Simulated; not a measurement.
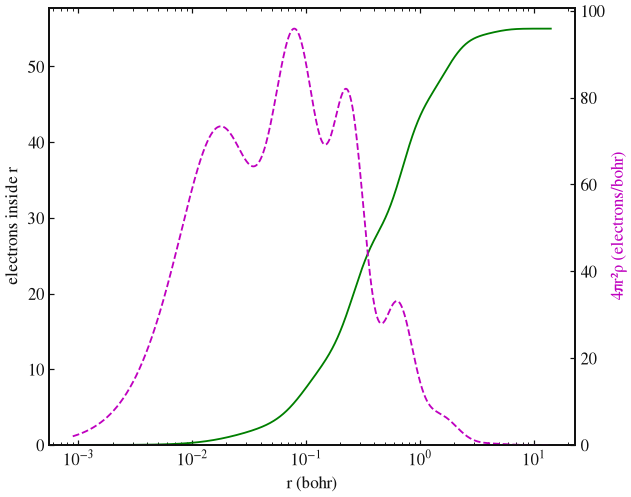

Ba⁺ (Z = 56, 55 electrons) in the configuration [Xe] 6s1. Theory: scalar-relativistic Kohn-Sham, r2SCAN, spin-unpolarised, spherical densities, finite nucleus (computed with the in-house radial solver).

The plot shows the number of electrons inside radius r (solid) and the radial density 4πr²ρ (dashed).

> Describe it and give its main numbers.

The count levels off at 55 electrons. Half of them lie within 0.411 bohr, 90 % within 1.70 bohr and 99 % within 4.27 bohr. The radial density has minima at 0.0346, 0.148 and 0.462 bohr, where the count stands at 2.0, 11.2 and 29.0; these part the shells that the density resolves.

Timing: the run behind this needed 0.12 s of wall time on one thread (processor not recorded).
